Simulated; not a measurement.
The crystal is TiO2 (C2/m).

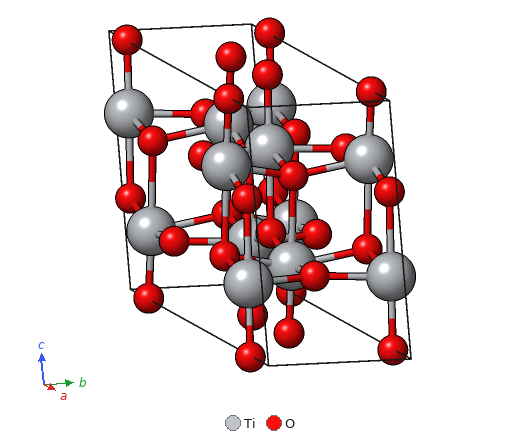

The structure (titanium light grey, oxygen red). Some periodic images of atoms are drawn too.

```
Ti O
1.0
     6.15358   -1.88347    0.00000
     6.15358    1.88347    0.00000
    -1.92833    0.00000    6.32897
Ti O
4 8
Direct
  0.80471 0.80471 0.71624
  0.09993 0.09993 0.71040
  0.19529 0.19529 0.28376
  0.90007 0.90007 0.28960
  0.05835 0.05835 0.36998
  0.63807 0.63807 0.70660
  0.13281 0.13281 0.00471
  0.94165 0.94165 0.63002
  0.73651 0.73651 0.34750
  0.86719 0.86719 0.99529
  0.26349 0.26349 0.65250
  0.36193 0.36193 0.29340
```

The cell and positions are those that the Materials Project relaxed with its own functionals (PBE, PBE+U or r2SCAN), kept fixed. This is not the form that TiO2 usually takes at ambient conditions. At the settings of the band run the largest force is still 0.23 eV/Å.

Gaps computed with an electronic-structure code without a self-energy: LDA 2.66 eV, r2SCAN 3.11 eV, HSE06 4.27 eV and PBE0 5.03 eV. The mean ε∞ by LDA perturbation theory is 6.19.

What gap should G0W0 on LDA give (4×4×2 mesh, 804 empty bands, screening to 180 eV, PAW set soft_1 files)?

About 4.37 eV: on its mesh the run moves the gap from 2.67 eV by +1.71 eV, and the mesh misses the edges by 0.01 eV. Among the scalar-relativistic levels given, HSE06 is nearest (−0.10 eV). One-shot corrections scale roughly with one over ε∞, here 0.16. Bands and cutoff are finite, so the gap is not at the basis limit. The miss can reach some tenths of an eV and take either sign; the mesh is an error of its own. The 4×4×2 mesh is coarse for this cell (its supercell is 13 Å along the shortest edge). The RPA ε∞ on it, from the LDA start, is 5.87, 6.11 and 6.24; such meshes misread the long-range screening, most where the gap is narrow.

Wall times in the study that this comes from, which may hold more runs than are used here (TiO2, 12 atoms), all on 1 × NVIDIA H100 80GB HBM3 (shared by up to 6 runs) with 3 threads of AMD EPYC 7R13 (Zen 3), shared host:

| run | level | k-mesh | cutoff | empty bands | screening cutoff | frequencies | wall time |
| --- | --- | --- | --- | --- | --- | --- | --- |
| SCF and bands | LDA | 6×6×4 | 420 eV | – | – | – | 19 s |
| G0W0 | LDA | 4×4×2 | 420 eV | 804 | 180 eV | contour deformation | 93 s |
| SCF and bands | HSE06 | 4×4×2 | 420 eV | – | – | – | 50 s |
| SCF and bands | r2SCAN | 6×6×4 | 500 eV | – | – | – | 18 s |
| dielectric response | LDA | 6×6×4 | 420 eV | – | – | – | 77 s |
| SCF and bands | PBE0 | 4×4×2 | 420 eV | – | – | – | 33 s |

[Paths, hosts, dates, memory and timing lines, banners, echoed tables and standing remarks are left out of the program output.]

[Logs are printed without paths, hosts, clocks, repeated set-up lines and the standing remarks that a program may print on its own settings, such as how far it seeks lower states.]

[Runs of the session that timed out or met a known fault of the program may be left out.]

[Cells called generated may have been cut or substituted from an entry of the Crystallography Open Database or the Materials Project.]

[Hosts, paths, dates, database ids (printed as entryN), source tags and the programs' standing remarks are cut or masked in the printed files.]
